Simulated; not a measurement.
**Ti12Pt: single-point calculation**

System: Ti12Pt (slab, 13 atoms in the cell).
Method: DFT PBE, scalar-relativistic, plane waves, PAW, no spin polarisation.

The structure derives from a Materials Project entry. It belongs to a series of runs on one base structure; here: Pt at a bridge Ti-Ti site, density for the difference. Figures and captions count atoms from 1; the log counts them from 0 in places.

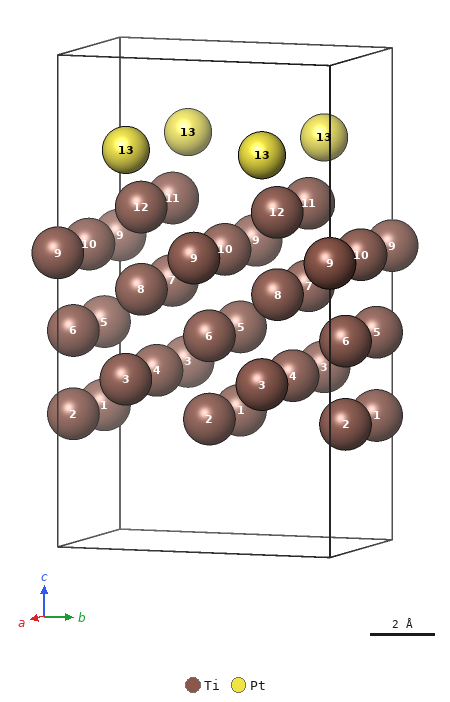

Figure 1. The input geometry (spheres-only view of the 1 × 2 repeat of the cell, with the vacuum cut short, seen slightly off an axis; atoms are numbered from 1 in the order of the input). An atom can appear more than once, as a periodic image.

### Input file
```yaml
crystal:
  lattice:
    - [5.65248854, 0.0, 0.0]
    - [0.0, 4.56737483, 0.0]
    - [0.0, 0.0, 27.2124377171]
  atoms:
    - { symbol: Ti, position: [0.25, 1.0, 0.3307311198] }
    - { symbol: Ti, position: [0.75, 1.0, 0.3307311198] }
    - { symbol: Ti, position: [0.0, 0.5, 0.3791827748] }
    - { symbol: Ti, position: [0.5, 0.5, 0.3791827748] }
    - { symbol: Ti, position: [0.25, 0.0, 0.4276344207] }
    - { symbol: Ti, position: [0.75, 0.0, 0.4276344207] }
    - { symbol: Ti, position: [0.2506121628, 0.5, 0.4786546964] }
    - { symbol: Ti, position: [0.7493878372, 0.5, 0.4786546964] }
    - { symbol: Ti, position: [0.0, 0.0, 0.5232703747] }
    - { symbol: Ti, position: [0.5, 0.0, 0.5230162327] }
    - { symbol: Ti, position: [0.245936525, 0.5, 0.5744579884] }
    - { symbol: Ti, position: [0.754063475, 0.5, 0.5744579884] }
    - { symbol: Pt, position: [0.0, 0.5, 0.6460583793] }
basis:
  ecutwfc: 420.0
  fft_grid_basis: typed
kpoints:
  mp_grid: { grid: [5, 6, 1] }
hamiltonian:
  xc: pbe
  pseudopotentials: { kind: paw }
scf:
  occupations: { method: gaussian, width: 0.1 }
output:
  forces: true
  eigenvalues: true
  write_density: true
  volumetric_format: npy
  bader: true
efield:
  axis: 3
  dipole_correction: true
  ramp_width: 0.04
checkpoint:
  read: start.run
  write: ck
  compress: false
  write_wavefunctions: false
  write_every: 100000
```

Run on 4 threads of Intel Xeon @ 2.50GHz (Skylake/Cascade Lake), 32 GiB of memory available, shared host.

Run as:
```bash
dft run input.yaml --threads 4 --pin off --max-ram 8847MiB --backend cpu --events-out ev --progress --plain --runs-dir out
```

### Output
```
Warning: checkpoint.read: spin treatment differs: saved collinear, current unpolarized; the saved charge density seeds this run and the saved magnetisation is not carried: this deck is unpolarised; the saved density holds an absolute magnetisation of 6.6e-4 μB; saved orbitals and DFT+U occupations are not carried; the saved PAW projector densities are carried summed over spin
Engine: dft, x86_64-unknown-linux-gnu
Pseudopotentials: kind: paw
Pseudopotential: Ti, paw, valence charge 12, recommended cutoff 420 eV (normal), Ti.paw
Pseudopotential: Pt, paw, valence charge 18, recommended cutoff 420 eV (normal), Pt.paw
Functional definition: PBE
  parameter kappa = 0.804
  parameter beta = 0.06672455060314922
  exchange = pbe_x(kappa = kappa, mu = beta*pi^2/3)
  correlation = pbe_c(beta = beta)
Crystal: 13 atoms, lattice volume = 702.544 Å³
Basis set: ecut = 420 eV, 13783 PW (Γ), exchange–correlation on 80×64×384 points (8 copies of the dense FFT grid, shifted against one another)
Bands: 98, of which v1, the nominal top of the filled ones, is band 81 counted from 1 (80 counted from 0)
Symmetry: 4 space group operations
Space group: Pmm2 (ITA 25), of the structure as read, at distance tolerance 8.9e-5 Å
k-points: 12 of 30
Non-local potential: Ti, projectors of the file, l = 0: 3, l = 1: 2, l = 2: 3, l = 3: 1
Non-local potential: Pt, projectors of the file, l = 0: 3, l = 1: 2, l = 2: 2, l = 3: 1
PAW form: soft (Blöchl's): semilocal exchange-correlation on the pseudo side does not see the compensation charge
PAW one-centre angular grid: Ti, 590 points (default); XC on 64 Gauss nodes
PAW one-centre angular grid: Pt, 590 points (default); XC on 64 Gauss nodes
Initial density: read from a saved state, or passed on in memory by an earlier SCF of this step, an earlier step, the calling program or the single point that the run made first
Initial wavefunctions: pseudopotential atomic-orbital guess
Functional: x = pbe(κ = 0.804, μ = 0.2195149727645171), c = pbe(β = 0.06672455060314922)
iter 1 solved again at ethr=4.89e-6 eV; its pass at ethr=3.10e-3 eV (dr2=7.92e-3 eV) is discarded
SCF iter   1: F=—  HF=-42512.134724 eV  |F-HF|=—  |Δ(HF+E_count)|=         —  Δρ=5.63e-6  dr2=3.90e-7  ethr=4.89e-6  p=-0.153 e·Å  D=-3.94e-2 V/Å  ΔV_dip=1.07 eV  dr2_dipole=8.24e-8  V_vac-E_F(+/−)=4.45/3.38 eV  ⟨swp⟩=4.6  Hψ=8057  notcnv=0
efield: sawtooth ramp at fractional position 0.9800 (handed on by an earlier solve), width 0.0400; the density the first Hamiltonian is built on has a dipole p = -0.153 e·Å; the dipole correction subtracts the counter field D = -3.94e-2 V/Å, which shifts the + side's vacuum level by +1.07 eV against the − side's; the planar-averaged density in the ramp window peaks in size at 1.3e-6 e/Å³
eigensolver tolerance schedule: the retry pair's looser diagonalisation over-reported the residual by 20335.27 of it (diagonalisation noise at an unbounded share of the residual, at the tolerance the schedule requests for it); recorded, not acted on — ethr = c·dr2/N_el stays at c = 1.0e-1
preconditioner: auto → LDOS  [metal: Δε(μ)=0.031 eV  Ē_g=2.391 eV  σ=0.100 eV  W_gap=0.17  n_scr=122 (ndim 8)  ℏωp=10.7 eV  f_vac=0.589  D(μ)=18.22/eV (n_scr^D=126)  β→1.0]
SCF iter   2: F=—  HF=-42512.134638 eV  |F-HF|=—  |Δ(HF+E_count)|=   8.53e-5  Δρ=9.82e-6  dr2=1.27e-6  ethr=2.40e-10  p=-0.153 e·Å  D=-3.94e-2 V/Å  ΔV_dip=1.07 eV  dr2_dipole=9.53e-8  V_vac-E_F(+/−)=4.45/3.38 eV  ⟨swp⟩=4.8  Hψ=3663  notcnv=0
SCF iter   3: F=—  HF=-42512.134638 eV  |F-HF|=—  |Δ(HF+E_count)|=   1.35e-7  Δρ=3.31e-6  dr2=1.19e-7  ethr=2.40e-10  p=-0.153 e·Å  D=-3.94e-2 V/Å  ΔV_dip=1.07 eV  dr2_dipole=3.19e-8  V_vac-E_F(+/−)=4.45/3.38 eV  ⟨swp⟩=2.8  Hψ=2091  notcnv=0
SCF iter   4: F=-42512.134638 eV  HF=-42512.134638 eV  |F-HF|=4.07e-8  |Δ(HF+E_count)|=   8.38e-9  Δρ=2.27e-6  dr2=5.91e-8  ethr=6.17e-11  p=-0.153 e·Å  D=-3.94e-2 V/Å  ΔV_dip=1.07 eV  dr2_dipole=1.15e-8  V_vac-E_F(+/−)=4.45/3.38 eV  ⟨swp⟩=11.3  Hψ=4233  notcnv=0
SCF 1 converged in 4 iterations: F = -42512.134638 eV  dr2 = 5.91e-8
  greatest PAW one-centre occupation: 1.000 electrons in one spin orbital (limit 2), on the Pt atom at site 12 (counted from 0), in its partial waves of l = 0
SCF converged after 4 iterations
Free energy (F): -42512.134638 eV
Harris-Foulkes:  -42512.134638 eV  (|F-HF|=4.07e-8)
Internal energy: -42512.043522 eV  (E = F + TS)
E sigma→0 (E₀):  -42512.089080 eV
Entropy (-TS):   -0.091117 eV (-7.009 meV/atom)
Fermi energy:    1.788518 eV
Dipole field:    D = -0.039317 V/Å  (p = -0.152649 e·Å, saw-weighted, corrected)
Work function:   Φ+ = 4.4509 eV   Φ− = 3.3810 eV
Levels:          The Fermi level and band energies are counted from a zero that moves with the ramp; work functions are not
--- Per-component energies (eV) ---
  E_band       = -4051.239821
  E_kinetic    = 3899.039081
  E_local      = -192814.768939  (includes V_loc(G=0)·N_el)
  E_nonlocal   = 305.560306
  E_hartree    = 94332.123701
  E_xc         = -1422.232363
  E_vxc        = -1753.259614  (∫ρ·V_xc dr)
  E_paw        = -22029.333042  (= ΣΔE_a)
  E_vpaw       = -2347.481171  (= ΣTr[D̂ρ^β])
  E_aug_tail   = 0.001661  (compensation charges beyond the density's cutoff)
  E_efield     = 0.003001  (sawtooth field / dipole correction)
  E_vefield    = -4.530046  (∫n·V_field dr)
  E_ewald      = 75217.563073
  E_smearing   = -0.091117  (= −TS)
  E_closure    = 0.000000  (closes the sum)
  Σ components = -42512.134638   (vs F -42512.134638, Δ=0.00e0)
--- Forces (eV/Å), atoms counted from 1 ---
  atom   1  Ti    -0.00754259     0.00000000     0.37312533
  atom   2  Ti     0.00754259     0.00000000     0.37312533
  atom   3  Ti    -0.00000000     0.00000000    -0.05590914
  atom   4  Ti    -0.00000000     0.00000000    -0.05908544
  atom   5  Ti    -0.03426548     0.00000000    -0.31323281
  atom   6  Ti     0.03426548     0.00000000    -0.31323281
  atom   7  Ti    -0.00207566     0.00000000    -0.00038853
  atom   8  Ti     0.00207566     0.00000000    -0.00038853
  atom   9  Ti     0.00000000     0.00000000     0.00008716
  atom  10  Ti    -0.00000000     0.00000000    -0.00571895
  atom  11  Ti    -0.00069977     0.00000000     0.00085431
  atom  12  Ti     0.00069977     0.00000000     0.00085431
  atom  13  Pt    -0.00000000     0.00000000    -0.00009586
  max |Σ_I F_I| component: 5.64e-6 eV/Å
--- Band table (eV; the first three rows and the last of 12) ---
  k-point 0: bands = ["-95.8682", "-55.1493", "-55.1414", "-55.0856", "-55.0764", "-55.0246", "-55.0012", "-54.9730", "-54.8839", "-54.7708", "-54.7222", "-54.6713", "-54.6173", "-50.3898", "-50.1185", "-49.8433", "-31.6516", "-31.6253", "-31.6006", "-31.5299", "-31.5270", "-31.5246", "-31.5061", "-31.4794", "-31.4175", "-31.4169", "-31.3445", "-31.3433", "-31.3427", "-31.3309", "-31.3189", "-31.3073", "-31.2248", "-31.2241", "-31.2193", "-31.2005", "-31.1979", "-31.1534", "-31.1263", "-31.1227", "-31.0687", "-31.0563", "-30.9824", "-30.9509", "-30.9346", "-30.9106", "-30.8159", "-30.8052", "-30.7767", "-30.7613", "-30.7206", "-30.7198", "-3.8288", "-2.7144", "-1.6967", "-1.2633", "-1.1234", "-0.8247", "-0.7398", "-0.5197", "-0.3921", "-0.3732", "-0.2841", "-0.1941", "-0.1271", "-0.1035", "0.0740", "0.2528", "0.3199", "0.3373", "0.5309", "0.7560", "0.9790", "1.0007", "1.0402", "1.0913", "1.1804", "1.2274", "1.4518", "1.4780", "1.6660", "1.8917", "1.9004", "1.9995", "2.0063", "2.1017", "2.1805", "2.4305", "2.4408", "2.5728", "2.6236", "2.8089", "2.8255", "2.8831", "2.9713", "3.3112", "3.3582", "3.4474"]
  k-point 1: bands = ["-95.8682", "-55.1473", "-55.1402", "-55.0855", "-55.0764", "-55.0258", "-55.0015", "-54.9730", "-54.8834", "-54.7657", "-54.7156", "-54.6787", "-54.6241", "-50.3898", "-50.1185", "-49.8434", "-31.6643", "-31.6234", "-31.6081", "-31.5391", "-31.5280", "-31.5142", "-31.4946", "-31.4650", "-31.4498", "-31.4212", "-31.3969", "-31.3901", "-31.3194", "-31.3069", "-31.3053", "-31.2648", "-31.2471", "-31.2204", "-31.1964", "-31.1894", "-31.1840", "-31.1441", "-31.1209", "-31.1098", "-31.0698", "-31.0634", "-30.9856", "-30.9541", "-30.9413", "-30.9278", "-30.8157", "-30.7928", "-30.7737", "-30.7664", "-30.7352", "-30.7119", "-3.5999", "-2.5517", "-1.6619", "-1.2649", "-1.0736", "-0.9049", "-0.7342", "-0.5749", "-0.3983", "-0.3679", "-0.2872", "-0.1422", "-0.1353", "0.0107", "0.1468", "0.1783", "0.2792", "0.4612", "0.6118", "0.6231", "0.9626", "1.0683", "1.0938", "1.1771", "1.1919", "1.3663", "1.3858", "1.5078", "1.6041", "1.9198", "2.0000", "2.1225", "2.1568", "2.1629", "2.1833", "2.3905", "2.5558", "2.5706", "2.6001", "2.8461", "2.8979", "3.0673", "3.0864", "3.1947", "3.2691", "3.4145"]
  k-point 2: bands = ["-95.8682", "-55.1433", "-55.1377", "-55.0855", "-55.0763", "-55.0282", "-55.0022", "-54.9730", "-54.8824", "-54.7511", "-54.6979", "-54.6977", "-54.6421", "-50.3898", "-50.1185", "-49.8434", "-31.6842", "-31.6238", "-31.6143", "-31.5586", "-31.5333", "-31.5311", "-31.4909", "-31.4600", "-31.4527", "-31.4452", "-31.3978", "-31.3796", "-31.3237", "-31.2919", "-31.2882", "-31.2814", "-31.2475", "-31.2163", "-31.2016", "-31.1813", "-31.1249", "-31.1220", "-31.1068", "-31.0919", "-31.0606", "-31.0507", "-30.9945", "-30.9886", "-30.9848", "-30.9260", "-30.8135", "-30.7822", "-30.7729", "-30.7564", "-30.7562", "-30.7100", "-2.9578", "-2.1553", "-1.5432", "-1.2662", "-1.0799", "-1.0336", "-0.8766", "-0.6379", "-0.5359", "-0.3573", "-0.3555", "-0.2676", "-0.1816", "-0.0975", "0.2295", "0.2696", "0.4890", "0.7043", "0.7832", "0.8224", "0.9937", "1.0383", "1.1638", "1.2788", "1.3734", "1.4195", "1.5409", "1.6130", "1.7314", "1.9058", "2.0345", "2.1878", "2.2451", "2.3181", "2.3519", "2.3873", "2.4713", "2.5683", "2.5840", "2.7281", "2.9321", "3.0457", "3.0809", "3.0857", "3.1699", "3.2084"]
  k-point 11: bands = ["-95.8682", "-55.1220", "-55.1178", "-55.1048", "-55.0951", "-55.0114", "-54.9963", "-54.9914", "-54.8884", "-54.7168", "-54.6997", "-54.6962", "-54.6788", "-50.3897", "-50.1185", "-49.8435", "-31.6612", "-31.6332", "-31.5785", "-31.5373", "-31.4419", "-31.4403", "-31.4302", "-31.4227", "-31.4121", "-31.3994", "-31.3551", "-31.3327", "-31.3149", "-31.3050", "-31.2961", "-31.2948", "-31.2324", "-31.2229", "-31.2067", "-31.1849", "-31.1569", "-31.1499", "-31.1415", "-31.1142", "-31.0540", "-31.0503", "-31.0442", "-31.0116", "-31.0067", "-30.9865", "-30.9509", "-30.9273", "-30.7545", "-30.7482", "-30.7437", "-30.7388", "-1.7352", "-1.4498", "-1.3321", "-1.2034", "-1.0431", "-0.8242", "-0.7292", "-0.6647", "-0.5148", "-0.3953", "-0.3730", "-0.1177", "-0.0714", "0.1335", "0.2036", "0.5334", "0.5531", "0.8166", "1.1607", "1.1880", "1.3167", "1.3375", "1.3711", "1.3924", "1.5156", "1.5309", "1.6938", "1.7267", "1.7419", "1.7749", "1.8718", "1.9233", "2.0135", "2.0571", "2.1286", "2.1698", "2.3033", "2.3110", "2.3164", "2.3780", "2.4488", "2.4855", "2.5151", "2.5177", "2.7606", "2.9662"]
--- Bader charges: 13 sites ---
  site symbol  charge [e]  shift [e]
     0     Ti     -0.2698     0.0000
     1     Ti     -0.2698     0.0000
     2     Ti      0.3727     0.0000
     3     Ti      0.3754     0.0000
     4     Ti     -0.1039     0.0001
     5     Ti     -0.1039     0.0001
     6     Ti     -0.1361     0.0001
     7     Ti     -0.1361     0.0001
     8     Ti      0.3358     0.0000
     9     Ti      0.3178     0.0000
    10     Ti      0.2482     0.0000
    11     Ti      0.2483     0.0000
    12     Pt     -0.8787     0.0001
  estimated error of the sums over rays = 7.6e-4 e
```

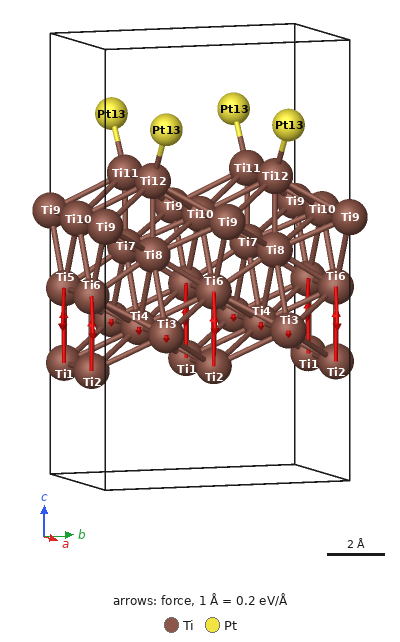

Figure 2. Forces on the atoms as red arrows (ball-and-stick view of the 1 × 2 repeat of the cell, with the vacuum cut short, seen slightly off an axis; atoms are numbered from 1 in the order of the input); the smallest are left out. The largest act on Ti1, Ti2 (0.37 eV/Å); Ti5, Ti6 (0.32 eV/Å). The geometry is not a stationary point of this energy.

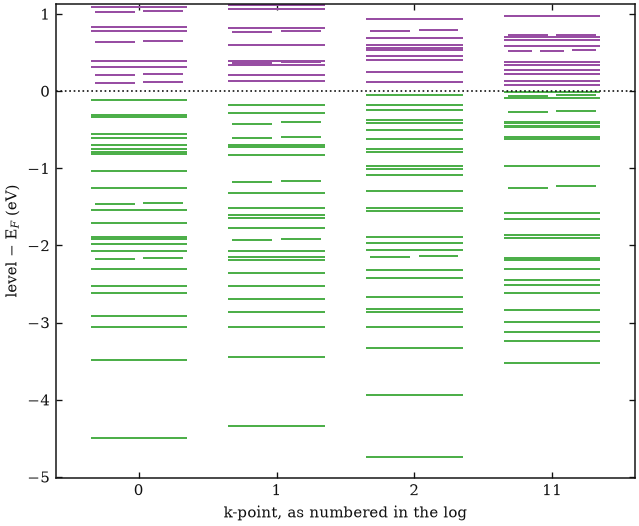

Figure 3. Kohn–Sham levels near the Fermi level (dotted) at the few k-points that the log prints; levels within 0.02 eV of each other stand side by side. The system is metallic on the full mesh.

### Results in brief

- outcome: converged
- electrons treated: 162
- free energy: −42512.1346 eV
- work function, top face: 4.45 eV
- work function, bottom face: 3.38 eV
- Fermi energy: 1.789 eV
- gap on the k-point mesh: none (metallic)
- work function (upper face): 4.45 eV
- largest force (length of the vector): 0.373 eV/Å
- wall time: 88 s (CPU time 5.7 min)
- peak memory: 1.8 GiB

### Remarks

Spin–orbit coupling is left out, which matters for Pt.
